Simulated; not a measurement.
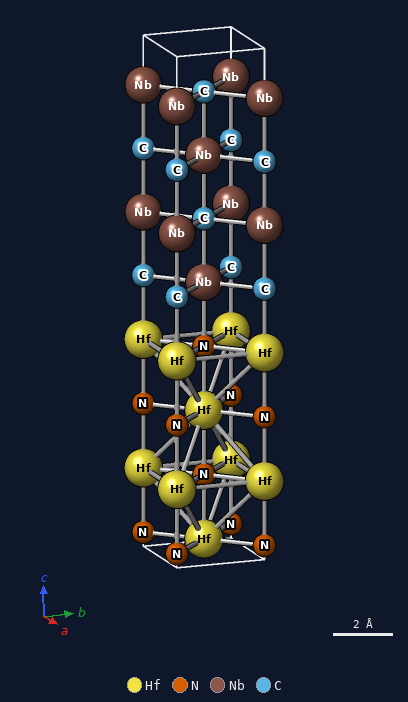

Fig. 1: The structure as given in the input (ball-and-stick view of the reduced cell, seen slightly off an axis). An atom can appear more than once, as a periodic image.

HfNbCN: geometry relaxation (part 1 of 3)

HfNbCN (interface cell, 16 atoms in the cell), computed with DFT r2SCAN, scalar-relativistic, plane waves, PAW, no spin polarisation.

The structure derives from an entry of the Crystallography Open Database. It belongs to a series of runs on one base structure; here: coherent stack.

**The input**
```yaml
crystal:
  lattice:
    - [3.1999394452, 0.0, 0.0]
    - [0.0, 3.1999394452, 0.0]
    - [12.8030499115, 12.8030499115, 17.9924420434]
  atoms:
    - { symbol: Hf, position: [0.3888136252, 0.3888136252, 0.0277894462] }
    - { symbol: "N", position: [0.8888136252, 0.8888136252, 0.0277894462] }
    - { symbol: Hf, position: [0.3856510533, 0.3856510533, 0.1535477438] }
    - { symbol: "N", position: [0.8856510533, 0.8856510533, 0.1535477438] }
    - { symbol: Hf, position: [0.3824884815, 0.3824884815, 0.2793060414] }
    - { symbol: "N", position: [0.8824884815, 0.8824884815, 0.2793060414] }
    - { symbol: Hf, position: [0.3793259096, 0.3793259096, 0.405064339] }
    - { symbol: "N", position: [0.8793259096, 0.8793259096, 0.405064339] }
    - { symbol: Nb, position: [0.3793259096, 0.3793259096, 0.530064339] }
    - { symbol: C, position: [0.8793259096, 0.8793259096, 0.530064339] }
    - { symbol: Nb, position: [0.3824884815, 0.3824884815, 0.6543060414] }
    - { symbol: C, position: [0.8824884815, 0.8824884815, 0.6543060414] }
    - { symbol: Nb, position: [0.3856510533, 0.3856510533, 0.7785477438] }
    - { symbol: C, position: [0.8856510533, 0.8856510533, 0.7785477438] }
    - { symbol: Nb, position: [0.3888136252, 0.3888136252, 0.9027894462] }
    - { symbol: C, position: [0.8888136252, 0.8888136252, 0.9027894462] }
basis:
  ecutwfc: 500
kpoints:
  mp_grid: { grid: [11, 11, 2] }
hamiltonian:
  xc: r2scan
scf:
  occupations: { method: gaussian, width: 0.1 }
output:
  forces: true
  stress: true
  eigenvalues: true
  populations: true
  write_density: true
  write_potential: true
  elf: true
  volumetric_format: npy
relax:
  adjacent_minimum: "off"
  f_tol: 0.02
  max_steps: 70
  cell: { fix: [a, b, gamma], stress_tol: 0.15 }
```

Launch command:
```bash
dft run input.yaml --threads 2 --pin off --max-ram 5120MiB --backend cpu --events-out ev --progress --plain --runs-dir out
```

**The program's output**
```
Engine: dft, aarch64-unknown-linux-gnu
Pseudopotentials: kind: paw
Pseudopotential: Hf, paw, valence charge 26, recommended cutoff 500 eV (meta_gga), Hf.paw
Pseudopotential: N, paw, valence charge 5, recommended cutoff 500 eV (meta_gga), N.paw
Pseudopotential: Nb, paw, valence charge 13, recommended cutoff 500 eV (meta_gga), Nb.paw
Pseudopotential: C, paw, valence charge 4, recommended cutoff 500 eV (meta_gga), C.paw
Functional definition: r2SCAN
  parameter k0 = 0.174
  parameter k1 = 0.065
  parameter a1 = 4.9479
  exchange = r2scan_x(k0 = k0, k1 = k1, a1 = a1)
  correlation = r2scan_c
Crystal: 16 atoms, lattice volume = 184.236 Å³
Basis set: ecut = 500 eV, 4637 PW (Γ), exchange–correlation on 96×96×768 points (64 copies of the dense FFT grid, shifted against one another)
Bands: 116, of which v1, the nominal top of the filled ones, is band 96 counted from 1 (95 counted from 0)
Symmetry: 4 space group operations
Space group: C2/m (ITA 12), of the structure as read, at distance tolerance 5.7e-5 Å
k-points: 72 of 242
Non-local potential: Hf, projectors of the file, l = 0: 3, l = 1: 2, l = 2: 2, l = 3: 3
Non-local potential: N, projectors of the file, l = 0: 2, l = 1: 2, l = 2: 1
Non-local potential: Nb, projectors of the file, l = 0: 3, l = 1: 2, l = 2: 2, l = 3: 1
Non-local potential: C, projectors of the file, l = 0: 2, l = 1: 2, l = 2: 1
PAW form: soft (Blöchl's): semilocal exchange-correlation on the pseudo side does not see the compensation charge
PAW frozen core: Hf, regenerated for the run's functional (the file was generated under x = pbe(κ = 0.804, μ = 0.2195149727645171), c = pbe(β = 0.06672455060314922))
PAW frozen core: N, regenerated for the run's functional (the file was generated under x = pbe(κ = 0.804, μ = 0.2195149727645171), c = pbe(β = 0.06672455060314922))
PAW frozen core: Nb, regenerated for the run's functional (the file was generated under x = pbe(κ = 0.804, μ = 0.2195149727645171), c = pbe(β = 0.06672455060314922))
PAW frozen core: C, regenerated for the run's functional (the file was generated under x = pbe(κ = 0.804, μ = 0.2195149727645171), c = pbe(β = 0.06672455060314922))
PAW one-centre angular grid: Hf, 974 points (default); XC on 160 Gauss nodes
PAW one-centre angular grid: N, 302 points (default); XC on 160 Gauss nodes
PAW one-centre angular grid: Nb, 590 points (default); XC on 160 Gauss nodes
PAW one-centre angular grid: C, 302 points (default); XC on 239 of its mesh's 2573 points in the sphere
Initial density: superposition of atomic densities (neutral atoms: chi_scale 0, normalization atom), corrected by the library's trained network
Initial wavefunctions: pseudopotential atomic-orbital guess
Functional: x = r2scan, c = r2scan; τ floored in thin density (d = 2e-4 eV/Å³)
SCF iter   1: F=—  HF=-83752.569924 eV  |F-HF|=—  |Δ(HF+E_count)|=         —  Δρ=1.35e-2  dr2=1.11e0  dr2_τ=1.16e0  ethr=1.77e-3  ⟨swp⟩=4.7  Hψ=27175  notcnv=0  defer=103
preconditioner: auto → Kerker (q_TF=auto, 2.747 Å⁻¹)  [metal: Δε(μ)=0.018 eV  Ē_g=18.488 eV  σ=0.100 eV  W_gap=0.10  n_scr=58 (ndim 8)  ℏωp=36.3 eV  f_vac=0.000  D(μ)=7.10/eV (n_scr^D=58)]
SCF iter   2: F=—  HF=-83752.799026 eV  |F-HF|=—  |Δ(HF+E_count)|=   2.29e-1  Δρ=7.49e-3  dr2=1.12e0  dr2_τ=9.44e-3  ethr=5.78e-4  ⟨swp⟩=2.0  Hψ=14533  notcnv=0  defer=861
SCF iter   3: F=—  HF=-83752.780779 eV  |F-HF|=—  |Δ(HF+E_count)|=   1.82e-2  Δρ=4.55e-3  dr2=4.93e-1  dr2_τ=2.84e-3  ethr=5.78e-4  ⟨swp⟩=1.0  Hψ=7489  notcnv=0  defer=861
SCF iter   4: F=—  HF=-83752.783110 eV  |F-HF|=—  |Δ(HF+E_count)|=   2.33e-3  Δρ=2.03e-3  dr2=3.69e-2  dr2_τ=3.12e-3  ethr=2.57e-4  ⟨swp⟩=1.0  Hψ=7491  notcnv=0  defer=861
SCF iter   5: F=—  HF=-83752.775528 eV  |F-HF|=—  |Δ(HF+E_count)|=   7.58e-3  Δρ=6.66e-4  dr2=3.98e-3  dr2_τ=4.92e-5  ethr=1.92e-5  ⟨swp⟩=2.0  Hψ=11560  notcnv=0  defer=861
SCF iter   6: F=—  HF=-83752.775557 eV  |F-HF|=—  |Δ(HF+E_count)|=   2.88e-5  Δρ=2.42e-4  dr2=2.59e-4  dr2_τ=2.57e-5  ethr=2.07e-6  ⟨swp⟩=2.4  Hψ=10281  notcnv=0  defer=861
SCF iter   7: F=—  HF=-83752.775556 eV  |F-HF|=—  |Δ(HF+E_count)|=   2.10e-7  Δρ=1.11e-4  dr2=3.24e-5  dr2_τ=1.66e-6  ethr=1.35e-7  ⟨swp⟩=2.0  Hψ=11998  notcnv=0  defer=861
SCF iter   8: F=—  HF=-83752.775756 eV  |F-HF|=—  |Δ(HF+E_count)|=   2.00e-4  Δρ=6.63e-5  dr2=2.36e-5  dr2_τ=1.67e-6  ethr=1.69e-8  ⟨swp⟩=2.0  Hψ=15315  notcnv=0  defer=863
SCF iter   9: F=—  HF=-83752.775758 eV  |F-HF|=—  |Δ(HF+E_count)|=   1.81e-6  Δρ=2.49e-5  dr2=1.49e-6  dr2_τ=1.06e-7  ethr=1.23e-8  ⟨swp⟩=2.0  Hψ=11696  notcnv=0  defer=863
SCF iter  10: F=—  HF=-83752.775759 eV  |F-HF|=—  |Δ(HF+E_count)|=   7.37e-7  Δρ=8.94e-6  dr2=2.74e-7  dr2_τ=1.39e-8  ethr=7.74e-10  ⟨swp⟩=2.0  Hψ=11847  notcnv=0  defer=863
SCF iter  11: F=-83752.775759 eV  HF=-83752.775759 eV  |F-HF|=2.21e-8  |Δ(HF+E_count)|=   1.93e-7  Δρ=3.87e-6  dr2=6.61e-8  dr2_τ=2.81e-9  ethr=5.21e-11  ⟨swp⟩=14.1  Hψ=59944  notcnv=0
SCF 1 converged in 11 iterations: F = -83752.775759 eV  dr2 = 6.61e-8
  Residual-converged pass: ⟨swp⟩=1.0  Hψ=8642  notcnv=0  max |occ|·‖R‖ = 7.1e-9 eV (tolerance 1.0e-8 eV)  dr2=6.61e-8  dr2_τ=2.81e-9  dr2_onsite=6.23e-9  max |Δocc| = 2.2e-11
  greatest PAW one-centre occupation: 1.000 electrons in one spin orbital (limit 2), on the Nb atom at site 12 (counted from 0), in its partial waves of l = 0
relax step   1: F+E_penalty+E_count = -83752.77575920 eV  Δ(F+E_penalty+E_count) = +0.000e0 eV  max|allowed force component| = 8.317e-1 eV/Å  Δτ_max = 0.0000 Å  P = -2.078 GPa  Ω = 184.236 Å³  fix = [a, b, gamma]  reactions: a -3.942, b -3.942 GPa; gamma -0.090 GPa/rad  (11 SCF iters, dr2 threshold 1.00e-7 eV, accepted)
Crystal: 16 atoms, lattice volume = 184.853 Å³
Basis set: ecut = 500 eV, 4651 PW (Γ), exchange–correlation on 96×96×768 points (64 copies of the dense FFT grid, shifted against one another)
Initial density: handed on by an earlier stage of this run
Initial wavefunctions: those handed on with the density
iter 1 solved again at ethr=1.98e-3 eV; its pass at ethr=3.10e-3 eV (dr2=3.80e0 eV) is discarded
SCF iter   1: F=—  HF=-83752.606330 eV  |F-HF|=—  |Δ(HF+E_count)|=         —  Δρ=9.43e-3  dr2=3.73e0  dr2_τ=1.06e0  ethr=1.98e-3  ⟨swp⟩=1.8  Hψ=32041  notcnv=0
preconditioner: auto → Kerker (q_TF=auto, 2.746 Å⁻¹)  [metal: Δε(μ)=0.008 eV  Ē_g=18.285 eV  σ=0.100 eV  W_gap=0.05  n_scr=58 (ndim 8)  ℏωp=36.2 eV  f_vac=0.000  D(μ)=8.41/eV (n_scr^D=84)]
SCF iter   2: F=—  HF=-83752.933565 eV  |F-HF|=—  |Δ(HF+E_count)|=   3.27e-1  Δρ=5.31e-3  dr2=1.21e0  dr2_τ=4.28e-3  ethr=1.94e-3  ⟨swp⟩=2.0  Hψ=8960  notcnv=0  defer=13
SCF iter   3: F=—  HF=-83752.912698 eV  |F-HF|=—  |Δ(HF+E_count)|=   2.09e-2  Δρ=3.48e-3  dr2=1.62e-1  dr2_τ=4.82e-3  ethr=6.31e-4  ⟨swp⟩=2.3  Hψ=9579  notcnv=0  defer=46
SCF iter   4: F=—  HF=-83752.900838 eV  |F-HF|=—  |Δ(HF+E_count)|=   1.19e-2  Δρ=1.55e-3  dr2=2.99e-2  dr2_τ=3.72e-4  ethr=8.45e-5  ⟨swp⟩=2.0  Hψ=12144  notcnv=0  defer=55
SCF iter   5: F=—  HF=-83752.898868 eV  |F-HF|=—  |Δ(HF+E_count)|=   1.97e-3  Δρ=7.14e-4  dr2=1.29e-3  dr2_τ=1.71e-4  ethr=1.56e-5  ⟨swp⟩=2.0  Hψ=11668  notcnv=0  defer=55
SCF iter   6: F=—  HF=-83752.899047 eV  |F-HF|=—  |Δ(HF+E_count)|=   1.80e-4  Δρ=3.40e-4  dr2=2.79e-4  dr2_τ=5.84e-5  ethr=6.73e-7  ⟨swp⟩=2.0  Hψ=12202  notcnv=0  defer=71
SCF iter   7: F=—  HF=-83752.899107 eV  |F-HF|=—  |Δ(HF+E_count)|=   5.98e-5  Δρ=1.36e-4  dr2=8.43e-5  dr2_τ=1.71e-6  ethr=1.45e-7  ⟨swp⟩=2.0  Hψ=14416  notcnv=0  defer=71
SCF iter   8: F=—  HF=-83752.899134 eV  |F-HF|=—  |Δ(HF+E_count)|=   2.67e-5  Δρ=5.38e-5  dr2=1.79e-5  dr2_τ=1.01e-6  ethr=4.39e-8  ⟨swp⟩=2.0  Hψ=14291  notcnv=0  defer=71
SCF iter   9: F=—  HF=-83752.899130 eV  |F-HF|=—  |Δ(HF+E_count)|=   3.52e-6  Δρ=2.32e-5  dr2=3.46e-6  dr2_τ=1.46e-7  ethr=9.32e-9  ⟨swp⟩=2.0  Hψ=14324  notcnv=0  defer=71
SCF iter  10: F=-83752.899130 eV  HF=-83752.899130 eV  |F-HF|=1.27e-7  |Δ(HF+E_count)|=   1.33e-7  Δρ=1.07e-5  dr2=3.93e-7  dr2_τ=2.29e-8  ethr=8.33e-10  ⟨swp⟩=14.7  Hψ=78462  notcnv=0
SCF 2 converged in 10 iterations: F = -83752.899130 eV  dr2 = 3.93e-7
relax step   2: F+E_penalty+E_count = -83752.89913013 eV  Δ(F+E_penalty+E_count) = -1.234e-1 eV  max|allowed force component| = 3.422e-1 eV/Å  Δτ_max = 0.0506 Å  P = -2.621 GPa  Ω = 184.853 Å³  energy of the carried Pulay correction = -2.446e-4 eV  fix = [a, b, gamma]  reactions: a -4.896, b -4.896 GPa; gamma -0.059 GPa/rad  (10 SCF iters, dr2 threshold 1.60e-6 eV, accepted)
Crystal: 16 atoms, lattice volume = 186.064 Å³
Basis set: ecut = 500 eV, 4699 PW (Γ), exchange–correlation on 96×96×768 points (64 copies of the dense FFT grid, shifted against one another)
iter 1 solved again at ethr=6.76e-4 eV; its pass at ethr=3.10e-3 eV (dr2=1.30e0 eV) is discarded
SCF iter   1: F=—  HF=-83752.798592 eV  |F-HF|=—  |Δ(HF+E_count)|=         —  Δρ=6.16e-3  dr2=1.28e0  dr2_τ=4.51e-1  ethr=6.76e-4  ⟨swp⟩=1.9  Hψ=37119  notcnv=0  defer=2
preconditioner: auto → Kerker (q_TF=auto, 2.743 Å⁻¹)  [metal: Δε(μ)=0.009 eV  Ē_g=18.290 eV  σ=0.100 eV  W_gap=0.05  n_scr=58 (ndim 8)  ℏωp=36.1 eV  f_vac=0.000  D(μ)=6.72/eV (n_scr^D=50)]
SCF iter   2: F=—  HF=-83752.931502 eV  |F-HF|=—  |Δ(HF+E_count)|=   1.33e-1  Δρ=3.57e-3  dr2=5.01e-1  dr2_τ=1.74e-3  ethr=6.68e-4  ⟨swp⟩=1.8  Hψ=8593  notcnv=0  defer=9
SCF iter   3: F=—  HF=-83752.921437 eV  |F-HF|=—  |Δ(HF+E_count)|=   1.01e-2  Δρ=2.36e-3  dr2=5.36e-2  dr2_τ=2.37e-3  ethr=2.61e-4  ⟨swp⟩=1.9  Hψ=8539  notcnv=0  defer=12
SCF iter   4: F=—  HF=-83752.916452 eV  |F-HF|=—  |Δ(HF+E_count)|=   4.98e-3  Δρ=1.03e-3  dr2=9.59e-3  dr2_τ=2.03e-4  ethr=2.79e-5  ⟨swp⟩=2.0  Hψ=12165  notcnv=0  defer=19
SCF iter   5: F=—  HF=-83752.915744 eV  |F-HF|=—  |Δ(HF+E_count)|=   7.08e-4  Δρ=4.98e-4  dr2=1.42e-3  dr2_τ=6.98e-5  ethr=4.99e-6  ⟨swp⟩=2.0  Hψ=11239  notcnv=0  defer=19
SCF iter   6: F=—  HF=-83752.915880 eV  |F-HF|=—  |Δ(HF+E_count)|=   1.37e-4  Δρ=2.42e-4  dr2=1.41e-4  dr2_τ=2.35e-5  ethr=7.40e-7  ⟨swp⟩=2.0  Hψ=12292  notcnv=0  defer=28
SCF iter   7: F=—  HF=-83752.915908 eV  |F-HF|=—  |Δ(HF+E_count)|=   2.82e-5  Δρ=8.66e-5  dr2=1.86e-5  dr2_τ=1.04e-6  ethr=7.35e-8  ⟨swp⟩=2.0  Hψ=13663  notcnv=0  defer=29
SCF iter   8: F=—  HF=-83752.915919 eV  |F-HF|=—  |Δ(HF+E_count)|=   1.08e-5  Δρ=3.06e-5  dr2=2.09e-6  dr2_τ=2.59e-7  ethr=9.69e-9  ⟨swp⟩=2.0  Hψ=14786  notcnv=0  defer=29
SCF iter   9: F=-83752.915918 eV  HF=-83752.915919 eV  |F-HF|=1.32e-6  |Δ(HF+E_count)|=   1.93e-8  Δρ=1.54e-5  dr2=3.53e-7  dr2_τ=7.91e-8  ethr=8.33e-10  ⟨swp⟩=13.4  Hψ=81399  notcnv=0
SCF 3 converged in 9 iterations: F = -83752.915918 eV  dr2 = 3.53e-7
relax step   3: F+E_penalty+E_count = -83752.91591801 eV  Δ(F+E_penalty+E_count) = -1.679e-2 eV  max|allowed force component| = 1.796e-1 eV/Å  Δτ_max = 0.0311 Å  P = -4.030 GPa  Ω = 186.064 Å³  energy of the carried Pulay correction = -7.218e-4 eV  fix = [a, b, gamma]  reactions: a -5.913, b -5.913 GPa; gamma -0.025 GPa/rad  (9 SCF iters, dr2 threshold 1.60e-6 eV, accepted)
Crystal: 16 atoms, lattice volume = 187.084 Å³
Basis set: ecut = 500 eV, 4735 PW (Γ), exchange–correlation on 96×96×768 points (64 copies of the dense FFT grid, shifted against one another)
iter 1 solved again at ethr=3.72e-5 eV; its pass at ethr=3.10e-3 eV (dr2=7.14e-2 eV) is discarded
SCF iter   1: F=—  HF=-83752.761835 eV  |F-HF|=—  |Δ(HF+E_count)|=         —  Δρ=4.16e-3  dr2=6.81e-2  dr2_τ=3.87e-1  ethr=3.72e-5  ⟨swp⟩=2.2  Hψ=33649  notcnv=0
preconditioner: auto → Kerker (q_TF=auto, 2.740 Å⁻¹)  [metal: Δε(μ)=0.003 eV  Ē_g=18.356 eV  σ=0.100 eV  W_gap=0.02  n_scr=58 (ndim 8)  ℏωp=36.0 eV  f_vac=0.000  D(μ)=5.95/eV (n_scr^D=44)]
SCF iter   2: F=—  HF=-83752.895221 eV  |F-HF|=—  |Δ(HF+E_count)|=   1.33e-1  Δρ=2.57e-3  dr2=2.30e-2  dr2_τ=5.16e-4  ethr=3.55e-5  ⟨swp⟩=2.0  Hψ=15446  notcnv=0
SCF iter   3: F=—  HF=-83752.892945 eV  |F-HF|=—  |Δ(HF+E_count)|=   2.28e-3  Δρ=9.43e-4  dr2=3.69e-3  dr2_τ=2.56e-4  ethr=1.20e-5  ⟨swp⟩=2.0  Hψ=12039  notcnv=0
SCF iter   4: F=—  HF=-83752.892511 eV  |F-HF|=—  |Δ(HF+E_count)|=   4.34e-4  Δρ=4.78e-4  dr2=9.34e-4  dr2_τ=4.40e-5  ethr=1.92e-6  ⟨swp⟩=2.0  Hψ=12886  notcnv=0
SCF iter   5: F=—  HF=-83752.892630 eV  |F-HF|=—  |Δ(HF+E_count)|=   1.19e-4  Δρ=2.72e-4  dr2=2.26e-4  dr2_τ=1.11e-5  ethr=4.87e-7  ⟨swp⟩=2.0  Hψ=13183  notcnv=0
SCF iter   6: F=—  HF=-83752.892602 eV  |F-HF|=—  |Δ(HF+E_count)|=   2.84e-5  Δρ=1.26e-4  dr2=5.14e-5  dr2_τ=4.00e-6  ethr=1.18e-7  ⟨swp⟩=2.0  Hψ=14549  notcnv=0
SCF iter   7: F=—  HF=-83752.892605 eV  |F-HF|=—  |Δ(HF+E_count)|=   3.25e-6  Δρ=4.44e-5  dr2=5.62e-6  dr2_τ=4.00e-7  ethr=2.67e-8  ⟨swp⟩=2.0  Hψ=12909  notcnv=0
SCF iter   8: F=-83752.892606 eV  HF=-83752.892607 eV  |F-HF|=7.22e-8  |Δ(HF+E_count)|=   1.49e-6  Δρ=1.37e-5  dr2=2.86e-7  dr2_τ=2.71e-8  ethr=8.33e-10  ⟨swp⟩=13.8  Hψ=77461  notcnv=0
SCF 4 converged in 8 iterations: F = -83752.892606 eV  dr2 = 2.86e-7
relax step   4: F+E_penalty+E_count = -83752.89260645 eV  Δ(F+E_penalty+E_count) = +2.331e-2 eV  max|allowed force component| = 2.882e-1 eV/Å  Δτ_max = 0.0362 Å  P = -5.347 GPa  Ω = 187.084 Å³  energy of the carried Pulay correction = -1.121e-3 eV  fix = [a, b, gamma]  (8 SCF iters, dr2 threshold 1.60e-6 eV, rejected (line search))
Crystal: 16 atoms, lattice volume = 186.025 Å³
Basis set: ecut = 500 eV, 4719 PW (Γ), exchange–correlation on 96×96×768 points (64 copies of the dense FFT grid, shifted against one another)
iter 1 solved again at ethr=3.13e-5 eV; its pass at ethr=3.10e-3 eV (dr2=6.01e-2 eV) is discarded
```

Run time: the r2SCAN cell relaxation behind this (16 atoms in its input) took 14 min on 2 threads of Arm Neoverse V2, with a peak memory of 2 GiB. The host was shared, and the program was a development build.
